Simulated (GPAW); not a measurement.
# Monolayer AlClO: surface electronic structure, part 3 of 4

Aim: the bands that angle-resolved photoemission would see on monolayer AlClO, and the vacuum level.

GPAW 26.7.0; DFT, PBEsol, PAW datasets of GPAW, plane waves, scalar-relativistic.

So far, gap on the k-mesh (eV): step 2 (the crystal that the slab is cut from) 3.41.

### Step 4. Layer-resolved bands, DOS and potential

The main run: bands along the zone's path, the DOS and the planar potential.

run.py reads:

```python
import json
import numpy as np
from ase import Atoms
from ase.parallel import paropen
from gpaw import GPAW, PW, FermiDirac, Mixer, MixerDif, setup_paths

setup_paths.insert(0, '.')
atoms = Atoms(['Cl', 'Al', 'O', 'O', 'Al', 'Cl'],
              cell=[[3.050243, -0.0, 0.0], [0.0, 3.555158, 0.0], [0.0, 0.0, 19.602]],
              scaled_positions=[[0.5, 0.5, 0.630019], [-0.0, 0.5, 0.543817], [-0.0, 0.0, 0.520895], [0.5, 0.5, 0.479105], [0.5, -0.0, 0.456183], [-0.0, -0.0, 0.369981]],
              pbc=(True, True, True))
params = dict(mode=PW(500),
              xc='PBEsol',
              kpts={'size': (8, 8, 1), 'gamma': True},
              occupations=FermiDirac(0.02),
              nbands=-8,
              maxiter=200,
              txt='gs.txt',
              mixer=Mixer(0.05, 8, 80))
atoms.calc = calc = GPAW(**params)
atoms.get_potential_energy()
ef = calc.get_fermi_level()
nk, ns = len(calc.get_ibz_k_points()), calc.get_number_of_spins()
out = dict(free=atoms.get_potential_energy(force_consistent=True), ef=ef, nel=calc.get_number_of_electrons(), cell=atoms.cell[:], frac=atoms.get_scaled_positions(wrap=False),
           eig=[[calc.get_eigenvalues(k, s) for k in range(nk)] for s in range(ns)], forces=atoms.get_forces(apply_constraint=False))
out['v'] = calc.get_electrostatic_potential().mean(axis=(0, 1))
out['site_potential'] = calc.get_atomic_electrostatic_potentials()
dos = calc.dos(shift_fermi_level=False)
e = ef + np.arange(-30, 12, 0.05)
out['e'], out['dos'] = e - ef, dos.raw_dos(e, width=0.12)
kpts = [[0.5, 0.0, 0.0], [0.458333, 0.0, 0.0], [0.416667, 0.0, 0.0], [0.375, 0.0, 0.0], ..., [0.5, 0.041667, 0.0]]  # list cut here
bands = calc.fixed_density(kpts=kpts, symmetry='off', txt='bands.txt', convergence={'bands': -2})
out['band_e'] = [[bands.get_eigenvalues(k, s) for k in range(len(kpts))] for s in range(ns)]
bands.write('bands.gpw', mode='all')
with paropen('out.json', 'w') as f:
    json.dump(out, f, default=lambda a: a.tolist())
```

Started as:

```bash
> gpaw-setup -f PBEsol Cl > setup.log
> gpaw-setup -f PBEsol Al > setup.log
> gpaw-setup -f PBEsol O > setup.log
> OMP_NUM_THREADS=1 mpirun -n 4 gpaw python run.py > run.log
```

What it wrote:

```text
__  _  _
 | _ |_)|_||  |
 |__||  | ||/\| - 26.7.0

units:  Angstrom and eV
cores:  4
OpenMP: True

Versions:

Paths:

Git-hashes:

OMP_NUM_THREADS: 1

Environment variables:
  GPAW_CPUPY:          False
  GPAW_DEBUG:          False
  GPAW_MPI_BACKEND:    cgpaw
  GPAW_MPI_OPTIONS:    None
  GPAW_NO_C_EXTENSION: False
  GPAW_NO_GPU_MPI:     False
  GPAW_TRACE:          False
  GPAW_USE_GPUS:       False

Input parameters:
  mode=PW(ecut=500.0),
  kpts=MonkhorstPack(size=(8, 8, 1), gamma=True),
  maxiter=200,
  mixer=Pulay(name='pulay', nmaxold=8, beta=0.05, weight=80, sigma=0.015, g_ss=None),
  nbands=-8,
  occupations=Occupations(name='fermi-dirac', width=0.02, fixmagmom=False),
  xc=XC(name='PBEsol')

Diagonalizing LCAO Hamiltonian
Converting LCAO to pw mode
   .------.
  /|      |
 * |      |
 | |      |
 | |      |
 | |      |
 | |      |
 | |      |
 | |      |
 | |      |
 | |  Cl  |
 | |      |
 |Al      |
 O |      |
 | |  O   |
 | | Al   |
 | |      |
 Cl|      |
 | |      |
 | |      |
 | |      |
 | |      |
 | |      |
 | |      |
 | .------.
 |/      /
 *------*

Atoms  # Å, Bohr magnetons
|   | symbol |        x |        y |         z |    initial magnetic moments |
|---|--------|----------|----------|-----------|-----------------------------|
| 0 |     Cl | 1.525122 | 1.777579 | 12.349632 | ( 0.0000,  0.0000,  0.0000) |
| 1 |     Al | 0.000000 | 1.777579 | 10.659901 | ( 0.0000,  0.0000,  0.0000) |
| 2 |      O | 0.000000 | 0.000000 | 10.210584 | ( 0.0000,  0.0000,  0.0000) |
| 3 |      O | 1.525122 | 1.777579 |  9.391416 | ( 0.0000,  0.0000,  0.0000) |
| 4 |     Al | 1.525122 | 0.000000 |  8.942099 | ( 0.0000,  0.0000,  0.0000) |
| 5 |     Cl | 0.000000 | 0.000000 |  7.252368 | ( 0.0000,  0.0000,  0.0000) |

Unit cell  # Å
| periodic |        x |         y |         z |   lengths |    angles |
|----------|----------|-----------|-----------|-----------|-----------|
|      yes | 3.050243 | -0.000000 |  0.000000 |  3.050243 | 90.000000 |
|      yes | 0.000000 |  3.555158 |  0.000000 |  3.555158 | 90.000000 |
|      yes | 0.000000 |  0.000000 | 19.602000 | 19.602000 | 90.000000 |

Number of symmetries: 4
Symmetry operations  # r_c * U_cc + t_c -> r_c
|   | kind |            matrix            |
|---|------|------------------------------|
| 0 |  E   |  1, 0, 0,  0, 1, 0,  0, 0, 1 |
| 1 |  σ   |  1, 0, 0,  0,-1, 0,  0, 0, 1 |
| 2 |  σ   | -1, 0, 0,  0, 1, 0,  0, 0, 1 |
| 3 |  C2  | -1, 0, 0,  0,-1, 0,  0, 0, 1 |

BZ-sampling:
  Number of BZ points: 64
  Number of IBZ points: 25

  Monkhorst-Pack size: [8, 8, 1]
  Monkhorst-Pack shift: [0.0625, 0.0625, 0.0]

K-points  # in reciprocal-cell coordinates
|     |                                coordinates |     weight |
|-----|--------------------------------------------|------------|
|   0 | (  0.00000000,   0.00000000,   0.00000000) | 0.01562500 |
|   1 | (  0.00000000,   0.12500000,   0.00000000) | 0.03125000 |
|   2 | (  0.00000000,   0.25000000,   0.00000000) | 0.03125000 |
|   3 | (  0.00000000,   0.37500000,   0.00000000) | 0.03125000 |
|   4 | (  0.00000000,   0.50000000,   0.00000000) | 0.01562500 |
|   5 | (  0.12500000,   0.00000000,   0.00000000) | 0.03125000 |
|   6 | (  0.12500000,   0.12500000,   0.00000000) | 0.06250000 |
|   7 | (  0.12500000,   0.25000000,   0.00000000) | 0.06250000 |
|   8 | (  0.12500000,   0.37500000,   0.00000000) | 0.06250000 |
|   9 | (  0.12500000,   0.50000000,   0.00000000) | 0.03125000 |
| ... |                                            |            |
|  24 | (  0.50000000,   0.50000000,   0.00000000) | 0.01562500 |

Plane wave coefficients: 5459
Cutoff: 500.0 eV

Spin-components: 1 (collinear spins)
Bands:           24
Projectors:      30
Spin-degeneracy: 2
Datatype:        complex128

  Storage: CPU
  Wave functions: 52_272_000 bytes (13_068_000 per core)
  Projectors: 65_340_000 bytes (16_335_000 per core)

Parallelization:
  kpt:    4
  domain: 1
  band:   1

Density:
  Valence electrons: 32.0
  Components: 1
  Grid points: [ 16  20 105]
  Charge: 0.0  # |e|

Potential:
  Grid points: [ 16  20 105]

species:
  Cl:
    name:    Chlorine
    Z:       17.0
    valence: 7
    core:    10
    charge:  0.0  # [|e|]
    compensation charges:
      type: gauss
      rc: 0.25  # [Å]
      lmax: 2
    cutoffs:
      filter: 1.40  # [Å]
      core: 1.49  # [Å]
    projectors
    | kind |    occ | energy [eV] | rcut [Å] |
    |------|--------|-------------|----------|
    |   3s |  2.000 |     -20.615 |    0.794 |
    |   3p |  5.000 |      -8.561 |    0.794 |
    |    s |        |       6.597 |    0.794 |
    |    p |        |      18.651 |    0.794 |
    |    d |        |       0.000 |    0.794 |

    Using partial waves for Cl as LCAO basis

  Al:
    name:    Aluminium
    Z:       13.0
    valence: 3
    core:    10
    charge:  0.0  # [|e|]
    compensation charges:
      type: gauss
      rc: 0.34  # [Å]
      lmax: 2
    cutoffs:
      filter: 1.91  # [Å]
      core: 2.36  # [Å]
    projectors
    | kind |    occ | energy [eV] | rcut [Å] |
    |------|--------|-------------|----------|
    |   3s |  2.000 |      -7.715 |    1.085 |
    |   3p |  1.000 |      -2.689 |    1.085 |
    |    s |        |      19.497 |    1.085 |
    |    p |        |      24.522 |    1.085 |
    |    d |        |       0.000 |    1.085 |

    Using partial waves for Al as LCAO basis

  O:
    name:    Oxygen
    Z:       8.0
    valence: 6
    core:    2
    charge:  0.0  # [|e|]
    compensation charges:
      type: gauss
      rc: 0.21  # [Å]
      lmax: 2
    cutoffs:
      filter: 1.17  # [Å]
      core: 0.83  # [Å]
    projectors
    | kind |    occ | energy [eV] | rcut [Å] |
    |------|--------|-------------|----------|
    |   2s |  2.000 |     -23.808 |    0.688 |
    |   2p |  4.000 |      -8.972 |    0.598 |
    |    s |        |       3.404 |    0.688 |
    |    p |        |      18.239 |    0.598 |
    |    d |        |       0.000 |    0.619 |

    Using partial waves for O as LCAO basis

Reference energy: -42320.397705  # eV

eigensolver:
  PPCG
  Converge bands: occupied
  niter=2

density mixing:
  Pulay-Mixer
  Linear mixing parameters: 0.05
  Old densities: 8
  Fourier metric: weight=80, sigma=0.015

occupation numbers:
  Fermi-Dirac:
    width: 0.0200  # eV

poisson solver:
  ecut: 4000.0  # eV

xc functional:
  name: PBEsol with 2 nearest neighbor stencil

Initialization done in: 1.338 s

convergence criteria:
- Maximum [total energy] change in last 3 cyles: 0.0005 eV / valence electron
- Maximum integral of absolute [dens]ity change: 0.0001 electrons / valence electron
- Maximum integral of absolute [eigenst]ate change: 4e-08 eV^2 / valence electron
maximum number of iterations: 200

SCF iterations
|iter     |     time |      energy | eigst |  dens |
|---------|----------|-------------|-------|-------|
|iter:   1|       0s |  -39.047921 | -0.14 |       |
|iter:   2|       2s |  -38.323600 | -1.84 | -0.89 |
|iter:   3|       3s |  -36.280580 | -1.22 | -0.94 |
|iter:   4|       4s |  -36.263731 | -3.12 | -1.29 |
|iter:   5|       6s |  -36.251405 | -2.28 | -1.33 |
|iter:   6|       7s |  -36.242244 | -3.32 | -1.66 |
|iter:   7|       8s |  -36.250378c| -3.30 | -1.79 |
|iter:   8|      10s |  -36.249552c| -3.98 | -2.49 |
|iter:   9|      11s |  -36.248957c| -4.53 | -2.69 |
|iter:  10|      13s |  -36.248974c| -5.63 | -3.12 |
|iter:  11|      14s |  -36.248951c| -5.66 | -3.34 |
|iter:  12|      15s |  -36.248950c| -7.35 | -3.87 |
|iter:  13|      17s |  -36.248950c| -7.00 | -3.93 |
|iter:  14|      18s |  -36.248950c| -7.72c| -4.42c|

Converged in 14 steps
SCF loop duration: 19.061 s (1.361 s/step)
Energy contributions relative to reference atoms: (reference = -42320.397705)

Energy contributions:
  Kinetic:          41.559695
  Coulomb:         -35.404267
  Zero:              0.067752
  External:          0.000000
  Xc:              -42.472130
  Entropy:          -0.000000
  Spinorbit:         0.000000
  ----------------------------
  Free energy:     -36.248950
  Extrapolated:    -36.248950

dipole moment: (-25.167683, -29.333758, 0.000018)  # |e|*Ang

Fermi level: -0.992
Eigenvalues  # (at kpt = [0.000, 0.000, 0.000])
| band index |      eig [eV] | occ [0-2] |
|------------|---------------|-----------|
|          0 |       -22.603 |     2.000 |
|        ... |               |           |
|          8 |        -5.958 |     2.000 |
|          9 |        -5.398 |     2.000 |
|         10 |        -4.400 |     2.000 |
|         11 |        -4.018 |     2.000 |
|         12 |        -3.839 |     2.000 |
|         13 |        -3.732 |     2.000 |
|         14 |        -3.363 |     2.000 |
|         15 |        -3.326 |     2.000 |
|         16 |         2.779 |     0.000 |
|         17 |         3.783 |     0.000 |
|         18 |         4.163 |     0.000 |
|         19 |         4.229 |     0.000 |
|         20 |         4.798 |     0.000 |
|         21 |         5.265 |     0.000 |
|         22 |         5.538 |     0.000 |
|         23 |         6.200 |     0.000 |

Gap: 6.062 eV
Transition (v -> c):
  (s=0, k=20, n=15, [0.50, 0.00, 0.00]) -> (s=0, k=0, n=16, [0.00, 0.00, 0.00])
Direct/indirect transitions are different
Direct gap: 6.105 eV
Transition at: (s=0, k=0, n=15, [0.00, 0.00, 0.00])

Forces  # eV/Ang
|       x |       y |        z |
|---------|---------|----------|
| 0.00000 | 0.00000 |  0.00903 |  # Cl   0
| 0.00000 | 0.00000 | -0.02363 |  # Al   1
| 0.00000 | 0.00000 |  0.00124 |  # O    2
| 0.00000 | 0.00000 | -0.00124 |  # O    3
| 0.00000 | 0.00000 |  0.02363 |  # Al   4
| 0.00000 | 0.00000 | -0.00903 |  # Cl   5

Force computation time: 0.234  # s

timing:  # [seconds]
  Total:  82.175  # ━━━━━━━━━━━━━━━━━━━━━━━━━━━━━━━━━━━━━━━━━━━━━━━━━━━━━━━━━
  Init:    0.855  # ╸
  SCF:    19.061  # ━━━━━━━━━━━━━
  Forces:  0.235  #

Max RSS: 303.465  # MiB
```

Run time: 84 s. Hardware: 4 MPI ranks of Arm Neoverse V1, shared host; 5.6 min of CPU time.

This step gave:

| Item | Value |
| --- | --- |
| Fermi energy | -0.9924 eV |
| gap on the k-mesh | 6.062 eV |

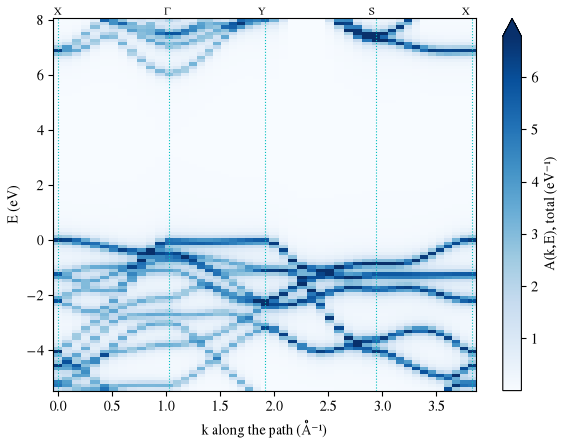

A(k,E), total over k along the path and E. Zero: valence-band maximum.

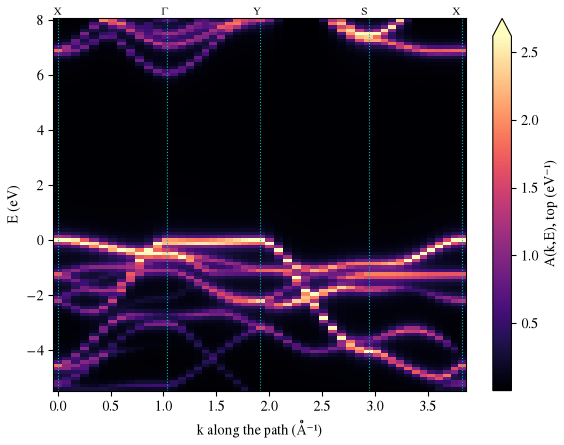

A(k,E), top over k along the path and E. Zero: valence-band maximum.

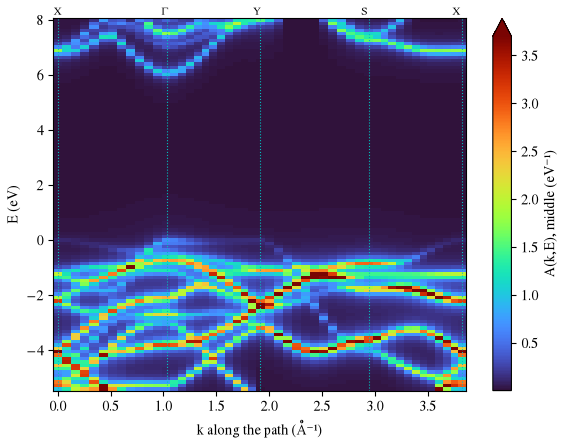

A(k,E), middle over k along the path and E. Zero: valence-band maximum.

Peaks of A(k,E) at the labelled points: for each region the eleven nearest the zero at most, each over 6 % of that point's highest, and the highest may be left out; weight and spread sum the levels within three half widths or 0.3 eV, so near peaks share levels. Peaks of the spectral function, the first 40 of 83 rows:

| point | weight on | E (eV) | A (1/eV) | weight near the peak | rms spread of levels (eV) |
| --- | --- | --- | --- | --- | --- |
| X | total | -5.23 | 6.571 | 2 | 0 |
| X | total | -4.57 | 6.761 | 2 | 0 |
| X | total | -4.07 | 6.682 | 2 | 0 |
| X | total | -2.19 | 6.46 | 2 | 0 |
| X | total | -1.27 | 6.493 | 2 | 0 |
| X | total | -0.01 | 6.369 | 2 | 0 |
| X | total | 6.87 | 6.358 | 2 | 0 |
| X | top | -5.23 | 1.049 | 0.315 | 0 |
| X | top | -4.57 | 1.923 | 0.596 | 0 |
| X | top | -2.19 | 1.346 | 0.415 | 0 |
| X | top | -1.27 | 1.892 | 0.583 | 0 |
| X | top | -0.01 | 3.059 | 0.965 | 0 |
| X | top | 6.87 | 1.796 | 0.565 | 0 |
| X | middle | -5.23 | 3.938 | 1.206 | 0 |
| X | middle | -4.57 | 2.551 | 0.699 | 0 |
| X | middle | -4.07 | 6.26 | 1.928 | 0 |
| X | middle | -2.19 | 3.438 | 1.069 | 0 |
| X | middle | -1.27 | 2.263 | 0.695 | 0 |
| X | middle | 6.87 | 1.774 | 0.558 | 0 |
| Γ | total | -5.27 | 3.21 | 1 | 0 |
| Γ | total | -3.81 | 3.282 | 1 | 0 |
| Γ | total | -3.03 | 3.544 | 1 | 0 |
| Γ | total | -2.67 | 3.582 | 1 | 0 |
| Γ | total | -2.11 | 3.413 | 1 | 0 |
| Γ | total | -1.11 | 3.666 | 1 | 0 |
| Γ | total | -0.71 | 4.708 | 3 | 0.118 |
| Γ | total | -0.53 | 5.923 | 3 | 0.118 |
| Γ | total | -0.07 | 6.583 | 2 | 0.019 |
| Γ | total | 6.07 | 3.238 | 1 | 0 |
| Γ | total | 7.07 | 3.608 | 1 | 0 |
| Γ | top | -5.27 | 0.556 | 0.173 | 0 |
| Γ | top | -3.03 | 1.115 | 0.339 | 0 |
| Γ | top | -2.69 | 0.411 | 0.096 | 0 |
| Γ | top | -2.11 | 0.296 | 0.077 | 0 |
| Γ | top | -1.11 | 1.124 | 0.313 | 0 |
| Γ | top | -0.53 | 2.462 | 1.008 | 0.087 |
| Γ | top | -0.07 | 2.831 | 0.867 | 0.018 |
| Γ | top | 6.07 | 0.91 | 0.281 | 0 |
| Γ | top | 7.07 | 1.325 | 0.391 | 0 |
| Γ | top | 7.49 | 1.123 | 0.355 | 0.032 |

The planar mean, electrostatic potential oscillates, so the rows of the table below give means over windows of 1 Å about each position, cut where the curve ends. Its maxima inside the range that stand out by 2 % of the span (Å: eV): 8.0: 1.34, 9.8: -5.61, 11.6: 1.34. Its minima: 7.3: -11.6, 9.3: -12.4, 10.3: -12.4, 12.3: -11.6.

From the valence-band maximum. Table of planar mean, electrostatic potential by z; means over each step:

```csv
z (Å),"planar mean, electrostatic potential (eV)"
0,7.68
1,7.68
2,7.68
3,7.68
4,7.68
5,7.65
6,6.81
7,-4.84
8,-0.889
9,-8.88
10,-9.10
11,-4.35
12,-4.85
13,1.58
14,7.46
15,7.67
16,7.68
17,7.68
18,7.68
19,7.68
```

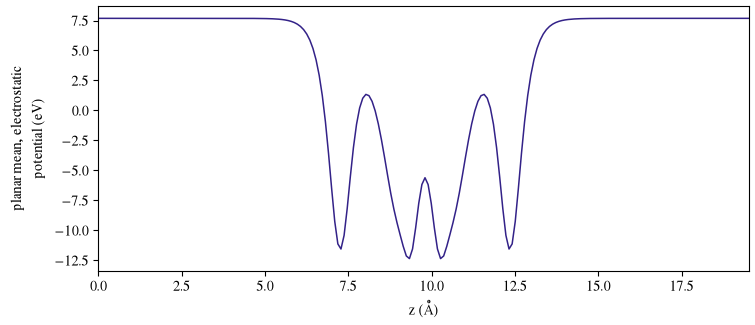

Planar mean, electrostatic potential against z.

The DOS has structure finer than the step of the table below, so its rows give means over 2 eV, whole bins alone (the curve runs from -20.6 to 7.94 eV). Peaks (eV: height): -13.9: 4.55, -13.2: 4.32, -3.6: 4.04, -1.8: 7.54, -1.3: 8.27, -0.8: 8.47, 7.4: 4.47.

DOS against E, zero at the valence-band maximum; means over each step:

| E (eV) | DOS (states/eV/cell) |
| --- | --- |
| -18 | 1.49 |
| -16 | 0.367 |
| -14 | 1.92 |
| -12 | 0.0770 |
| -10 | 0 |
| -8 | 0.0458 |
| -6 | 1.78 |
| -4 | 2.81 |
| -2 | 4.84 |
| 0 | 2.52 |
| 2 | 0 |
| 4 | 0 |
| 6 | 0.312 |

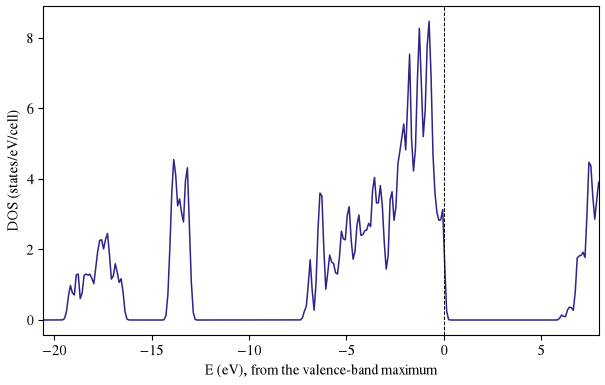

DOS, plotted against E.

Electrostatic potential energy averaged over the atom's compensation charge by atom:

```
atom  electrostatic potential energy averaged over the atom's compensation charge (eV)
 Cl1                                                                              -192
 Al2                                                                               -66
  O3                                                                              -150
  O4                                                                              -150
 Al5                                                                               -66
 Cl6                                                                              -192
```

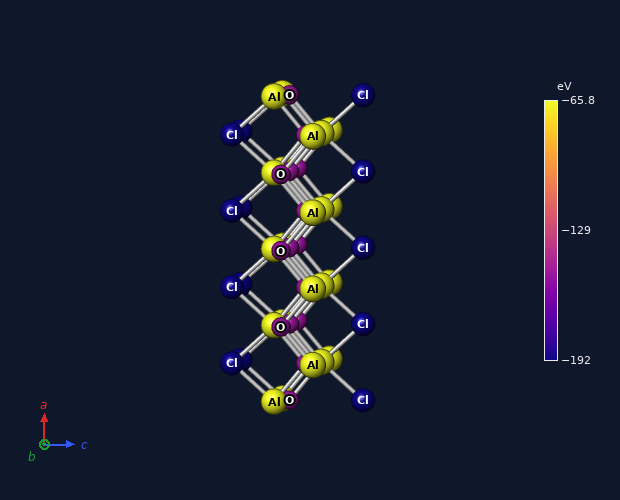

Atoms coloured by electrostatic potential energy averaged over the atom's compensation charge. 3×1×1 cells are drawn. Some periodic images of atoms are drawn too.

States with weight above 0.08 nearest the zero at X of the zone, within the window kept, -5.7 to 8.3 eV (levels that the program groups as degenerate share a row):

```csv
E (eV),"weight, total","weight, top","weight, middle"
-5.23,2.00,0.32,1.21
-4.57,2.00,0.60,0.70
-4.07,2.00,0.01,1.93
-2.18,2.00,0.41,1.07
-1.27,2.00,0.58,0.69
0.00,2.00,0.96,0.03
6.88,2.00,0.56,0.56
```

States with weight above 0.08 nearest the zero at Γ of the zone, within the window kept, -5.7 to 8.3 eV (levels that the program groups as degenerate share a row):

```csv
E (eV),"weight, total","weight, top","weight, middle"
-3.80,1.00,0.01,0.96
-3.03,1.00,0.34,0.22
-2.67,1.00,0.10,0.71
-2.12,1.00,0.08,0.80
-1.12,1.00,0.31,0.33
-0.74,1.00,0.11,0.76
-0.56,1.00,0.48,0.02
-0.45,1.00,0.42,0.14
-0.08,1.00,0.47,0.03
-0.04,1.00,0.39,0.19
```

States with weight above 0.08 nearest the zero at Y of the zone, within the window kept, -5.7 to 8.3 eV (levels that the program groups as degenerate share a row):

```csv
E (eV),"weight, total","weight, top","weight, middle"
-3.17,2.00,0.48,0.91
-2.38,2.00,0.01,1.95
-2.22,2.00,0.74,0.39
-1.09,2.00,0.55,0.83
-0.04,2.00,0.95,0.04
8.07,2.00,0.57,0.61
8.20,2.00,0.62,0.52
```

States with weight above 0.08 nearest the zero at S of the zone, within the window kept, -5.7 to 8.3 eV (levels that the program groups as degenerate share a row):

| E (eV) | weight, total | weight, top | weight, middle |
| --- | --- | --- | --- |
| -4.04 | 2.00 | 0.84 | 0.22 |
| -3.63 | 2.00 | 0.24 | 1.30 |
| -1.79 | 2.00 | 0.53 | 0.86 |
| -1.28 | 2.00 | 0.69 | 0.45 |
| -0.85 | 2.00 | 0.55 | 0.89 |
| 7.28 | 2.00 | 0.58 | 0.49 |
| 7.47 | 2.00 | 0.78 | 0.29 |

The largest force component on a free atom is 0.024 eV/Å, so the atoms are at rest for these settings too.

[end of part 3 of 4]

[Logs are printed without paths, hosts, clocks, repeated set-up lines and the standing remarks that a program may print on its own settings, such as how far it seeks lower states.]

[Hosts, paths, dates, database ids (printed as entryN), source tags and the programs' standing remarks are cut or masked in the printed files.]

[Maps of the electrostatic potential energy from the unnamed code leave out the sawtooth potential of an applied field or a dipole correction, so their vacuum need not be flat; work functions include it.]
